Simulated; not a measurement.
# AlS (doublet): from Hartree-Fock to the top rungs, cc-pVDZ

How much of the correlation energy of AlS (doublet) does each wave-function method recover here?

Program: an electronic-structure code, Gaussian basis. Level of theory: cc-pVDZ, core rule «outside noble gas», up to 10 orbitals frozen. These are calculated values, not measurements.

To be run: UHF; CCSD(T) on ROHF; CCSD(T) on UHF; BCCD(T) on ROHF; CISD; CCSDT(Q) on ROHF; CCSDT(Q) on UHF; CISDTQ; CCSDTQ on ROHF; CCSDTQ on UHF; CASSCF and MRCISD+Q, 9 electrons in 8 orbitals; CASSCF and NEVPT2, 9 electrons in 8 orbitals; Full CI.

7 further runs of the same task are left out: 4 for a known fault of the program, 3 set aside as unsound or not needed.

## (1) What is computed

The geometry is a PBE0/def2-TZVP stationary point (not a proven minimum).

2 atoms, charge 0, spin multiplicity 2.

Atoms are counted from 1 here; the program's logs count them from 0.

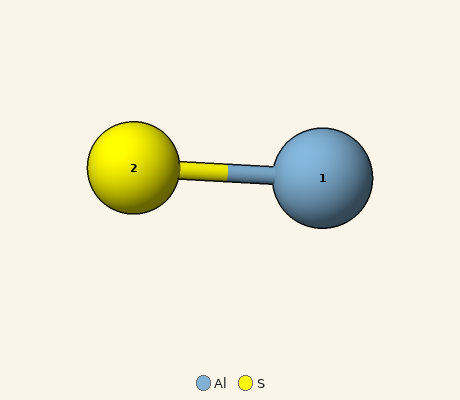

The structure; aluminium light blue, sulfur yellow; atoms are numbered from 1 in the order of the file.

In the tables R marks a restricted open-shell determinant and U an unrestricted one; 'valence' is the active space of 9 electrons in 8 orbitals; energies count from the table's Hartree-Fock row.

## (2) UHF

in.yaml reads:

```yaml
crystal:
  periodic: [false, false, false]
  atoms:
    - {symbol: Al, position_ang: [0.000000, 0.000000, 0.000000]}
    - {symbol: S, position_ang: [0.000000, 0.000000, 2.031600]}
basis:
  gaussian: {orbitals: cc-pVDZ}
magnetization: {spin_polarized: true, initial_magnetization: 1}
hamiltonian: {xc: hf}
output: {orbitals: {seedname: orbitals}}
```

Started as:

```bash
> dft run in.yaml --threads 1 --pin off --events-out ev --progress --plain --max-ram 3956MiB --backend cpu
```

Output:

```text
Functional definition: HF
  name "HF"
  cite "Fock, Z. Phys. 61, 126 (1930) doi:10.1007/BF01340294"
  parent pbe
  exchange = exact_x
  correlation = 0
374 factors; integrals over basis functions are off by at most 6.6e-4 eV
mean field evaluation 1: about -17398.5576 eV, gradient 1.4e1 eV
mean field evaluation 2: about -17398.5615 eV, gradient 1.4e1 eV
mean field evaluation 4: about -17400.3784 eV, gradient 1.5e0 eV
mean field evaluation 8: about -17400.4567 eV, gradient 3.7e-2 eV
mean field evaluation 16: about -17400.0604 eV, gradient 2.9e0 eV
mean field evaluation 32: about -17400.1406 eV, gradient 3.1e-1 eV
mean field evaluation 64: about -17395.9062 eV, gradient 5.9e0 eV
mean field -17400.45673595 eV, -639.4549905929 hartree, gradient 1.3e-5 eV, S^2 0.770054; 2 other end points of the search recorded, 0 dependent functions left out
reference -17400.45673595 eV, -639.4549905929 hartree; 15, 14 occupied and 21, 22 virtual orbitals, 374 factors
Total energy: -17400.45673595 eV, -639.4549905929 hartree
```

Run time: 0.48 s. Hardware: 1 thread of AMD EPYC 7R13, shared host.

From the report: ⟨S²⟩ of the determinant 0.770 (pure doublet: 0.75).

## (3) CCSD(T) on ROHF

in.yaml reads:

```yaml
crystal:
  periodic: [false, false, false]
  atoms:
    - {symbol: Al, position_ang: [0.000000, 0.000000, 0.000000]}
    - {symbol: S, position_ang: [0.000000, 0.000000, 2.031600]}
basis:
  gaussian: {orbitals: cc-pVDZ}
magnetization: {spin_polarized: false, initial_magnetization: 1}
correlation: {method: ccsd_t, electrons: outside_noble_gas}
```

Launched as before.

Output:

```text
Functional definition: HF
  name "HF"
  cite "Fock, Z. Phys. 61, 126 (1930) doi:10.1007/BF01340294"
  parent pbe
  exchange = exact_x
  correlation = 0
374 factors; integrals over basis functions are off by at most 6.6e-4 eV
mean field evaluation 1: about -17398.5386 eV, gradient 1.8e1 eV
mean field evaluation 2: about -17398.5421 eV, gradient 1.8e1 eV
mean field evaluation 4: about -17400.2434 eV, gradient 1.3e0 eV
mean field evaluation 8: about -17400.3633 eV, gradient 1.7e-1 eV
mean field evaluation 16: about -17400.2960 eV, gradient 1.0e0 eV
mean field evaluation 32: about -17399.8597 eV, gradient 2.3e-1 eV
mean field evaluation 64: about -17399.8601 eV, gradient 7.5e-3 eV
mean field -17400.36362065 eV, -639.4515686687 hartree, gradient 3.4e-6 eV, S^2 0.750000; 4 other end points of the search recorded, 0 dependent functions left out
mean field evaluation 96: about -17400.4377 eV, gradient 5.5e-1 eV
mean field evaluation 128: about -17400.3808 eV, gradient 1.3e0 eV
determinant -17400.36362065 eV, -639.4515686687 hartree, with singles and doubles -17405.46679257 eV, -639.6391067778 hartree
determinant -17399.86013655 eV, -639.4330659693 hartree, with singles and doubles -17404.73537980 eV, -639.6122278543 hartree
10 core orbitals not correlated: weight in the atoms' cores, before any rotation towards them, 1.000 or more for the frozen orbitals, at most 0.000 for the correlated occupied ones
reference -17400.36362065 eV, -639.4515686687 hartree; 5, 4 occupied and 21, 22 virtual orbitals, 374 factors
second order -4.59343086 eV of doubles, -0.04103647 eV of singles
cycle   1  -5.10423100 eV  change   -1.1e-3 eV  update   2.1e-3
cycle   2  -5.10484325 eV  change   -6.1e-4 eV  update   1.5e-3
cycle   3  -5.10542139 eV  change   -5.8e-4 eV  update   7.5e-4
cycle   4  -5.10520618 eV  change    2.2e-4 eV  update   2.7e-4
cycle   5  -5.10550095 eV  change   -2.9e-4 eV  update   8.8e-5
cycle   6  -5.10562480 eV  change   -1.2e-4 eV  update   3.7e-5
cycle   7  -5.10562598 eV  change   -1.2e-6 eV  update   1.1e-5
cycle   8  -5.10561918 eV  change    6.8e-6 eV  update   5.4e-6
perturbative correction -0.26483156 eV, -0.0097323802 hartree
Total energy: -17405.73407138 eV, -639.6489290931 hartree
```

It took 1.3 s on 1 thread of AMD EPYC 7R13, shared host.

From the report: correlation -5.3705 eV; T1 0.042; largest double amplitude 0.06.

## (4) CCSD(T) on UHF

Changes to in.yaml since step 3:

```diff
@@ -7,3 +7,3 @@
   gaussian: {orbitals: cc-pVDZ}
-magnetization: {spin_polarized: false, initial_magnetization: 1}
+magnetization: {spin_polarized: true, initial_magnetization: 1}
 correlation: {method: ccsd_t, electrons: outside_noble_gas}
```

The command is unchanged.

Output:

```text
Functional definition: HF
  name "HF"
  cite "Fock, Z. Phys. 61, 126 (1930) doi:10.1007/BF01340294"
  parent pbe
  exchange = exact_x
  correlation = 0
374 factors; integrals over basis functions are off by at most 6.6e-4 eV
mean field evaluation 1: about -17398.5576 eV, gradient 1.4e1 eV
mean field evaluation 2: about -17398.5615 eV, gradient 1.4e1 eV
mean field evaluation 4: about -17400.3784 eV, gradient 1.5e0 eV
mean field evaluation 8: about -17400.4567 eV, gradient 3.7e-2 eV
mean field evaluation 16: about -17400.3739 eV, gradient 1.5e0 eV
mean field evaluation 32: about -17400.0939 eV, gradient 1.2e0 eV
mean field evaluation 64: about -17399.7315 eV, gradient 4.8e0 eV
mean field evaluation 96: about -17396.6690 eV, gradient 8.6e-3 eV
mean field evaluation 128: about -17396.7913 eV, gradient 1.0e-4 eV
mean field evaluation 160: about -17396.5902 eV, gradient 6.1e0 eV
mean field evaluation 192: about -17397.8930 eV, gradient 1.3e-3 eV
mean field evaluation 224: about -17397.0103 eV, gradient 4.2e-2 eV
mean field evaluation 256: about -17396.6939 eV, gradient 1.1e0 eV
mean field evaluation 288: about -17396.6690 eV, gradient 4.4e-4 eV
mean field evaluation 320: about -17396.1230 eV, gradient 3.4e0 eV
mean field evaluation 352: about -17399.8403 eV, gradient 1.8e0 eV
mean field evaluation 384: about -17397.8793 eV, gradient 7.5e-1 eV
mean field evaluation 416: about -17396.6436 eV, gradient 6.9e0 eV
mean field -17400.45673595 eV, -639.4549905929 hartree, gradient 3.3e-6 eV, S^2 0.770054; 9 other end points of the search recorded, 0 dependent functions left out
determinant -17400.45673595 eV, -639.4549905929 hartree, with singles and doubles -17405.47724592 eV, -639.6394909314 hartree
determinant -17399.95841224 eV, -639.4366775343 hartree, with singles and doubles -17404.73818824 eV, -639.6123310627 hartree
determinant -17397.89300706 eV, -639.3607752938 hartree, with singles and doubles -17401.87966336 eV, -639.5072822109 hartree
determinant -17397.01034230 eV, -639.3283379623 hartree, with singles and doubles -17401.64912969 eV, -639.4988102547 hartree
10 core orbitals not correlated: weight in the atoms' cores, before any rotation towards them, 1.000 or more for the frozen orbitals, at most 0.000 for the correlated occupied ones
reference -17400.45673595 eV, -639.4549905929 hartree; 5, 4 occupied and 21, 22 virtual orbitals, 374 factors
second order -4.53994388 eV of doubles, -0.00000000 eV of singles
cycle   1  -5.02090635 eV  change   -4.0e-4 eV  update   8.7e-4
cycle   2  -5.02114506 eV  change   -2.4e-4 eV  update   6.0e-4
cycle   3  -5.02118323 eV  change   -3.8e-5 eV  update   2.4e-4
cycle   4  -5.02114933 eV  change    3.4e-5 eV  update   1.3e-4
cycle   5  -5.02127611 eV  change   -1.3e-4 eV  update   5.3e-5
cycle   6  -5.02130229 eV  change   -2.6e-5 eV  update   2.6e-5
cycle   7  -5.02128054 eV  change    2.2e-5 eV  update   1.2e-5
cycle   8  -5.02127248 eV  change    8.1e-6 eV  update   3.4e-6
perturbative correction -0.25281754 eV, -0.0092908732 hartree
Total energy: -17405.73082597 eV, -639.6488098262 hartree
```

Wall time 2 s (1 thread of AMD EPYC 7R13, shared host).

From the report: ⟨S²⟩ of the determinant 0.770 (pure doublet: 0.75); correlation -5.2741 eV; T1 0.031; largest double amplitude 0.06.

## (5) BCCD(T) on ROHF

in.yaml reads:

```yaml
crystal:
  periodic: [false, false, false]
  atoms:
    - {symbol: Al, position_ang: [0.000000, 0.000000, 0.000000]}
    - {symbol: S, position_ang: [0.000000, 0.000000, 2.031600]}
basis:
  gaussian: {orbitals: cc-pVDZ}
magnetization: {spin_polarized: false, initial_magnetization: 1}
correlation: {method: bccd_t, electrons: outside_noble_gas}
```

The command is unchanged.

Output:

```text
Functional definition: HF
  name "HF"
  cite "Fock, Z. Phys. 61, 126 (1930) doi:10.1007/BF01340294"
  parent pbe
  exchange = exact_x
  correlation = 0
374 factors; integrals over basis functions are off by at most 6.6e-4 eV
mean field evaluation 1: about -17398.5386 eV, gradient 1.8e1 eV
mean field evaluation 2: about -17398.5421 eV, gradient 1.8e1 eV
mean field evaluation 4: about -17400.2434 eV, gradient 1.3e0 eV
mean field evaluation 8: about -17400.3633 eV, gradient 1.7e-1 eV
mean field evaluation 16: about -17400.2960 eV, gradient 1.0e0 eV
mean field evaluation 32: about -17399.8597 eV, gradient 2.3e-1 eV
mean field evaluation 64: about -17399.8601 eV, gradient 7.5e-3 eV
mean field -17400.36362065 eV, -639.4515686687 hartree, gradient 3.4e-6 eV, S^2 0.750000; 4 other end points of the search recorded, 0 dependent functions left out
mean field evaluation 96: about -17400.4377 eV, gradient 5.5e-1 eV
mean field evaluation 128: about -17400.3808 eV, gradient 1.3e0 eV
determinant -17400.36362065 eV, -639.4515686687 hartree, with singles and doubles -17405.46679257 eV, -639.6391067778 hartree
determinant -17399.86013655 eV, -639.4330659693 hartree, with singles and doubles -17404.73537980 eV, -639.6122278543 hartree
10 core orbitals not correlated: weight in the atoms' cores, before any rotation towards them, 1.000 or more for the frozen orbitals, at most 0.000 for the correlated occupied ones
reference -17400.36362065 eV, -639.4515686687 hartree; 5, 4 occupied and 21, 22 virtual orbitals, 374 factors
second order -4.59343086 eV of doubles, -0.04103647 eV of singles
cycle   1  -5.07591142 eV  change    2.7e-2 eV  update   3.3e-2
cycle   2  -5.08339969 eV  change   -7.5e-3 eV  update   9.8e-3
cycle   3  -5.08700225 eV  change   -3.6e-3 eV  update   4.9e-3
cycle   4  -5.08379936 eV  change    3.2e-3 eV  update   2.1e-3
cycle   5  -5.08464665 eV  change   -8.5e-4 eV  update   1.5e-3
cycle   6  -5.08526999 eV  change   -6.2e-4 eV  update   6.8e-4
cycle   7  -5.08527621 eV  change   -6.2e-6 eV  update   2.4e-4
cycle   8  -5.08527994 eV  change   -3.7e-6 eV  update   9.1e-5
cycle   9  -5.08528526 eV  change   -5.3e-6 eV  update   4.3e-5
cycle  10  -5.08528895 eV  change   -3.7e-6 eV  update   2.1e-5
cycle  11  -5.08529023 eV  change   -1.3e-6 eV  update   1.0e-5
perturbative correction -0.27779015 eV, -0.0102085998 hartree
Total energy: -17405.72670103 eV, -639.6486582375 hartree
```

Wall time 1.6 s (1 thread of AMD EPYC 7R13, shared host).

From the report: correlation -5.3631 eV; largest double amplitude 0.06.

## (6) CISD

Changes to in.yaml since step 5:

```diff
@@ -8,2 +8,2 @@
 magnetization: {spin_polarized: false, initial_magnetization: 1}
-correlation: {method: bccd_t, electrons: outside_noble_gas}
+correlation: {active_space: {ras: {orbitals: [4, 1, 21], electrons: 9, max_holes: 2, max_particles: 2}, fixed_orbitals: true}}
```

Launched as before.

Output:

```text
Functional definition: HF
  name "HF"
  cite "Fock, Z. Phys. 61, 126 (1930) doi:10.1007/BF01340294"
  parent pbe
  exchange = exact_x
  correlation = 0
374 factors; integrals over basis functions are off by at most 6.6e-4 eV
mean field evaluation 1: about -17398.5386 eV, gradient 1.8e1 eV
mean field evaluation 2: about -17398.5421 eV, gradient 1.8e1 eV
mean field evaluation 4: about -17400.2434 eV, gradient 1.3e0 eV
mean field evaluation 8: about -17400.3633 eV, gradient 1.7e-1 eV
mean field evaluation 16: about -17399.8600 eV, gradient 1.1e-1 eV
mean field -17400.36362065 eV, -639.4515686687 hartree, gradient 3.4e-6 eV, S^2 0.750000; 4 other end points of the search recorded, 0 dependent functions left out
reference -17400.36362065 eV, -639.4515686687 hartree; 15, 14 occupied and 21, 22 virtual orbitals, 374 factors
state -17405.11799150 eV, -639.6262885748 hartree
Total energy: -17405.11799150 eV, -639.6262885748 hartree
```

Run time: 0.81 s. Hardware: 1 thread of AMD EPYC 7R13, shared host.

From the report: 4,970 determinants.

## (7) CCSDT(Q) on ROHF

Changes to in.yaml since step 6:

```diff
@@ -8,2 +8,2 @@
 magnetization: {spin_polarized: false, initial_magnetization: 1}
-correlation: {active_space: {ras: {orbitals: [4, 1, 21], electrons: 9, max_holes: 2, max_particles: 2}, fixed_orbitals: true}}
+correlation: {method: ccsdt_q, electrons: outside_noble_gas}
```

Same command.

Output:

```text
Functional definition: HF
  name "HF"
  cite "Fock, Z. Phys. 61, 126 (1930) doi:10.1007/BF01340294"
  parent pbe
  exchange = exact_x
  correlation = 0
668 factors; integrals over basis functions are off by at most 2.4e-7 eV
mean field evaluation 1: about -17398.5384 eV, gradient 1.8e1 eV
mean field evaluation 2: about -17398.5421 eV, gradient 1.8e1 eV
mean field evaluation 4: about -17400.2436 eV, gradient 1.3e0 eV
mean field evaluation 8: about -17400.3634 eV, gradient 1.7e-1 eV
mean field evaluation 16: about -17400.2958 eV, gradient 1.0e0 eV
mean field evaluation 32: about -17399.8597 eV, gradient 2.3e-1 eV
mean field evaluation 64: about -17399.8602 eV, gradient 7.5e-3 eV
mean field -17400.36368535 eV, -639.4515710466 hartree, gradient 3.3e-6 eV, S^2 0.750000; 4 other end points of the search recorded, 0 dependent functions left out
mean field evaluation 96: about -17400.3786 eV, gradient 1.5e0 eV
mean field evaluation 128: about -17400.2300 eV, gradient 8.2e-1 eV
determinant -17400.36368535 eV, -639.4515710466 hartree, with singles and doubles -17405.46686078 eV, -639.6391092844 hartree
determinant -17399.86019320 eV, -639.4330680511 hartree, with singles and doubles -17404.73545935 eV, -639.6122307775 hartree
10 core orbitals not correlated: weight in the atoms' cores, before any rotation towards them, 1.000 or more for the frozen orbitals, at most 0.000 for the correlated occupied ones
reference -17400.36368535 eV, -639.4515710466 hartree; 5, 4 occupied and 21, 22 virtual orbitals, 668 factors
second order -4.59343664 eV of doubles, -0.04103613 eV of singles
cycle   1  -4.83463732 eV  change   -2.0e-1 eV  update   1.2e-1
cycle   2  -5.10486021 eV  change   -2.7e-1 eV  update   7.1e-2
cycle   3  -5.43885908 eV  change   -3.3e-1 eV  update   4.3e-2
cycle   4  -5.39903002 eV  change    4.0e-2 eV  update   1.4e-2
cycle   5  -5.38809151 eV  change    1.1e-2 eV  update   8.2e-3
cycle   6  -5.39648370 eV  change   -8.4e-3 eV  update   4.2e-3
cycle   7  -5.39929766 eV  change   -2.8e-3 eV  update   2.2e-3
cycle   8  -5.39913371 eV  change    1.6e-4 eV  update   1.0e-3
cycle   9  -5.39929181 eV  change   -1.6e-4 eV  update   5.6e-4
cycle  10  -5.39909733 eV  change    1.9e-4 eV  update   2.5e-4
cycle  11  -5.39918680 eV  change   -8.9e-5 eV  update   1.2e-4
cycle  12  -5.39930148 eV  change   -1.1e-4 eV  update   5.9e-5
cycle  13  -5.39932352 eV  change   -2.2e-5 eV  update   3.0e-5
cycle  14  -5.39933969 eV  change   -1.6e-5 eV  update   1.6e-5
cycle  15  -5.39933432 eV  change    5.4e-6 eV  update   9.0e-6
cycle  16  -5.39933565 eV  change   -1.3e-6 eV  update   5.3e-6
cycle  17  -5.39933911 eV  change   -3.5e-6 eV  update   2.8e-6
cycle  18  -5.39934026 eV  change   -1.1e-6 eV  update   1.7e-6
cycle  19  -5.39933997 eV  change    2.9e-7 eV  update   9.0e-7
perturbative correction -0.01805408 eV, -0.0006634752 hartree
Total energy: -17405.78107940 eV, -639.6506566058 hartree
```

Run time: 6.5 s. Hardware: 1 thread of AMD EPYC 7R13, shared host.

From the report: correlation -5.4174 eV; T1 0.045; largest double amplitude 0.08.

## (8) CCSDT(Q) on UHF

Changes to in.yaml since step 7:

```diff
@@ -7,3 +7,3 @@
   gaussian: {orbitals: cc-pVDZ}
-magnetization: {spin_polarized: false, initial_magnetization: 1}
+magnetization: {spin_polarized: true, initial_magnetization: 1}
 correlation: {method: ccsdt_q, electrons: outside_noble_gas}
```

Same command.

Output:

```text
Functional definition: HF
  name "HF"
  cite "Fock, Z. Phys. 61, 126 (1930) doi:10.1007/BF01340294"
  parent pbe
  exchange = exact_x
  correlation = 0
668 factors; integrals over basis functions are off by at most 2.4e-7 eV
mean field evaluation 1: about -17398.5574 eV, gradient 1.4e1 eV
mean field evaluation 2: about -17398.5615 eV, gradient 1.4e1 eV
mean field evaluation 4: about -17400.3786 eV, gradient 1.5e0 eV
mean field evaluation 8: about -17400.4568 eV, gradient 3.7e-2 eV
mean field evaluation 16: about -17400.3738 eV, gradient 1.5e0 eV
mean field evaluation 32: about -17400.0940 eV, gradient 1.2e0 eV
mean field evaluation 64: about -17399.9575 eV, gradient 2.6e-1 eV
mean field evaluation 96: about -17397.0104 eV, gradient 4.4e-4 eV
mean field evaluation 128: about -17396.7922 eV, gradient 6.7e-2 eV
mean field evaluation 160: about -17394.6639 eV, gradient 1.7e-3 eV
mean field evaluation 192: about -17397.8257 eV, gradient 1.4e0 eV
mean field evaluation 224: about -17396.8068 eV, gradient 4.8e0 eV
mean field evaluation 256: about -17396.7301 eV, gradient 6.4e-2 eV
mean field evaluation 288: about -17396.6661 eV, gradient 3.3e-1 eV
mean field evaluation 320: about -17395.8895 eV, gradient 1.4e-3 eV
mean field evaluation 352: about -17400.4566 eV, gradient 4.3e-2 eV
mean field evaluation 384: about -17397.8931 eV, gradient 2.1e-2 eV
mean field evaluation 416: about -17396.7913 eV, gradient 1.7e-3 eV
mean field evaluation 448: about -17397.0104 eV, gradient 5.0e-4 eV
mean field -17400.45679989 eV, -639.4549929426 hartree, gradient 3.3e-6 eV, S^2 0.770054; 11 other end points of the search recorded, 0 dependent functions left out
determinant -17400.45679989 eV, -639.4549929426 hartree, with singles and doubles -17405.47731405 eV, -639.6394934352 hartree
determinant -17399.95846893 eV, -639.4366796177 hartree, with singles and doubles -17404.73826787 eV, -639.6123339890 hartree
determinant -17397.89308682 eV, -639.3607782253 hartree, with singles and doubles -17401.87972991 eV, -639.5072846563 hartree
determinant -17397.01042081 eV, -639.3283408477 hartree, with singles and doubles -17401.64922771 eV, -639.4988138567 hartree
10 core orbitals not correlated: weight in the atoms' cores, before any rotation towards them, 1.000 or more for the frozen orbitals, at most 0.000 for the correlated occupied ones
reference -17400.45679989 eV, -639.4549929426 hartree; 5, 4 occupied and 21, 22 virtual orbitals, 668 factors
second order -4.53995157 eV of doubles, -0.00000000 eV of singles
cycle   1  -4.77377440 eV  change   -2.3e-1 eV  update   1.1e-1
cycle   2  -5.03163910 eV  change   -2.6e-1 eV  update   6.4e-2
cycle   3  -5.33425526 eV  change   -3.0e-1 eV  update   3.8e-2
cycle   4  -5.30632476 eV  change    2.8e-2 eV  update   1.2e-2
cycle   5  -5.29933726 eV  change    7.0e-3 eV  update   6.6e-3
cycle   6  -5.30481204 eV  change   -5.5e-3 eV  update   2.9e-3
cycle   7  -5.30689968 eV  change   -2.1e-3 eV  update   1.4e-3
cycle   8  -5.30676049 eV  change    1.4e-4 eV  update   7.1e-4
cycle   9  -5.30686680 eV  change   -1.1e-4 eV  update   4.5e-4
cycle  10  -5.30673981 eV  change    1.3e-4 eV  update   2.8e-4
cycle  11  -5.30684019 eV  change   -1.0e-4 eV  update   1.5e-4
cycle  12  -5.30689877 eV  change   -5.9e-5 eV  update   7.9e-5
cycle  13  -5.30690026 eV  change   -1.5e-6 eV  update   4.5e-5
cycle  14  -5.30691428 eV  change   -1.4e-5 eV  update   2.3e-5
cycle  15  -5.30691486 eV  change   -5.8e-7 eV  update   1.1e-5
cycle  16  -5.30692329 eV  change   -8.4e-6 eV  update   6.0e-6
cycle  17  -5.30692576 eV  change   -2.5e-6 eV  update   2.9e-6
cycle  18  -5.30692468 eV  change    1.1e-6 eV  update   1.7e-6
cycle  19  -5.30692411 eV  change    5.7e-7 eV  update   8.6e-7
perturbative correction -0.02771428 eV, -0.0010184811 hartree
Total energy: -17405.79143828 eV, -639.6510372874 hartree
```

It took 6.5 s on 1 thread of AMD EPYC 7R13, shared host.

From the report: ⟨S²⟩ of the determinant 0.770 (pure doublet: 0.75); correlation -5.3346 eV; T1 0.034; largest double amplitude 0.08.

## (9) CISDTQ

in.yaml reads:

```yaml
crystal:
  periodic: [false, false, false]
  atoms:
    - {symbol: Al, position_ang: [0.000000, 0.000000, 0.000000]}
    - {symbol: S, position_ang: [0.000000, 0.000000, 2.031600]}
basis:
  gaussian: {orbitals: cc-pVDZ}
magnetization: {spin_polarized: false, initial_magnetization: 1}
correlation: {active_space: {ras: {orbitals: [4, 1, 21], electrons: 9, max_holes: 4, max_particles: 4}, fixed_orbitals: true}}
```

Started as:

```bash
> dft run in.yaml --threads 5 --pin off --events-out ev --progress --plain --max-ram 130560MiB --backend cuda --devices 0, --max-vram 75GiB
```

Output:

```text
Functional definition: HF
  name "HF"
  cite "Fock, Z. Phys. 61, 126 (1930) doi:10.1007/BF01340294"
  parent pbe
  exchange = exact_x
  correlation = 0
374 factors; integrals over basis functions are off by at most 6.6e-4 eV
mean field evaluation 1: about -17398.5386 eV, gradient 1.8e1 eV
mean field evaluation 2: about -17398.5421 eV, gradient 1.8e1 eV
mean field evaluation 4: about -17400.2435 eV, gradient 1.3e0 eV
mean field evaluation 8: about -17400.3633 eV, gradient 1.7e-1 eV
mean field evaluation 16: about -17399.8600 eV, gradient 1.1e-1 eV
mean field -17400.36362065 eV, -639.4515686687 hartree, gradient 3.4e-6 eV, S^2 0.750000; 4 other end points of the search recorded, 0 dependent functions left out
reference -17400.36362065 eV, -639.4515686687 hartree; 15, 14 occupied and 21, 22 virtual orbitals, 374 factors
state -17405.74598848 eV, -639.6493670383 hartree
Total energy: -17405.74598848 eV, -639.6493670383 hartree
```

Run time: 3.5 s. Hardware: 1 × H100 with 5 threads of AMD EPYC 7R13, shared host; peak host memory 0.85 GiB.

From the report: 1,741,438 determinants.

[end of part 1 of 2]
